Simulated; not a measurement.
# The band structure of KLuS₂

KLuS₂, trigonal, space group R3̄m (No. 166); a = 3.949 Å and c = 21.871 Å. The plot shows bands calculated with the r²SCAN functional (a plane-wave cutoff of 500 eV and 9 × 9 × 9 k-points). Dots are the computed points. Zero is the top of the valence band.

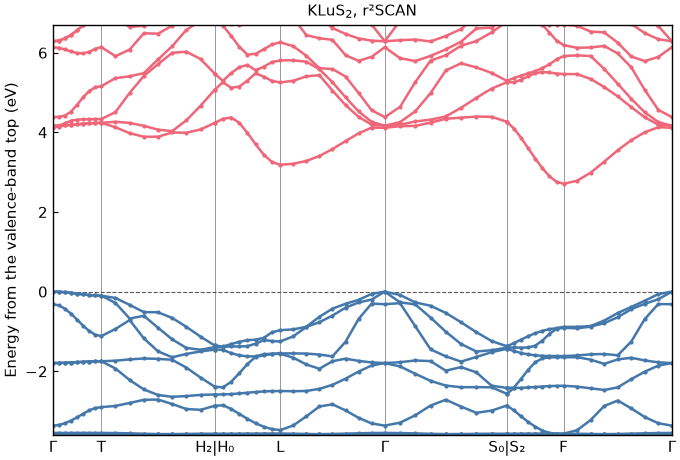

## Read from the plot

1. Where on the path is the highest filled state?
2. Where is the bottom of the conduction band?
3. Is the gap on this path direct, and how large is it?

## Answers

1. At Γ.
2. At F.
3. Indirect, 2.71 eV; the smallest vertical gap is 3.59 eV.

Run times and hardware (r2SCAN, KLuS2, 4 atoms, k-mesh 9×9×9, cutoff 500 eV), all on 2 threads of Intel Xeon Platinum 8488C (Sapphire Rapids), shared host:

| run | dense mesh | wall time |
| --- | --- | --- |
| SCF | – | 11 s |
| SCF, dense-mesh levels and bands, from a saved state | 18×18×18 | 41 s |
